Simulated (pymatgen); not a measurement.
# Neutron powder lines of CeRh₆Ge₄

CeRh₆Ge₄ in the hexagonal space group P6̄m2, a = 7.168 Å and c = 3.838 Å (computed by DFT). The neutron powder pattern was calculated from the crystal structure from 1° to 35° for neutrons of 1 Å (kinematic theory, the nuclei alone scatter, B factors of 1.1 to 1.5 Å²). Lines under 0.5 % of the strongest are left out.

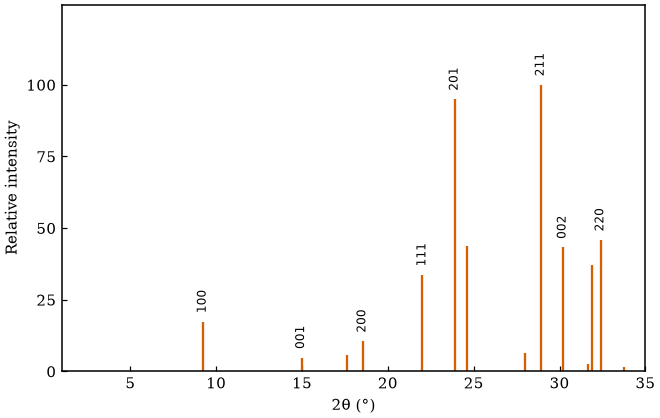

The highest line, (211), stands at 2θ = 28.93° (d = 2.002 Å). The next strongest, (201) at 23.91°, reaches 95 % of it. Towards low angles the pattern ends with (100) at 9.24°, from planes 6.208 Å apart. (211) gathers 24 equivalent planes, which helps it to its height in a powder. Seven lines reach a fifth of the strongest: (111), (201), (210), (211), (002), (301) and (220).

Measured cost: 3.9 s on 1 thread of Intel Xeon Platinum 8375C at 2.90GHz (Ice Lake), shared host (pymatgen, neutron powder pattern, CeGe4Rh6).
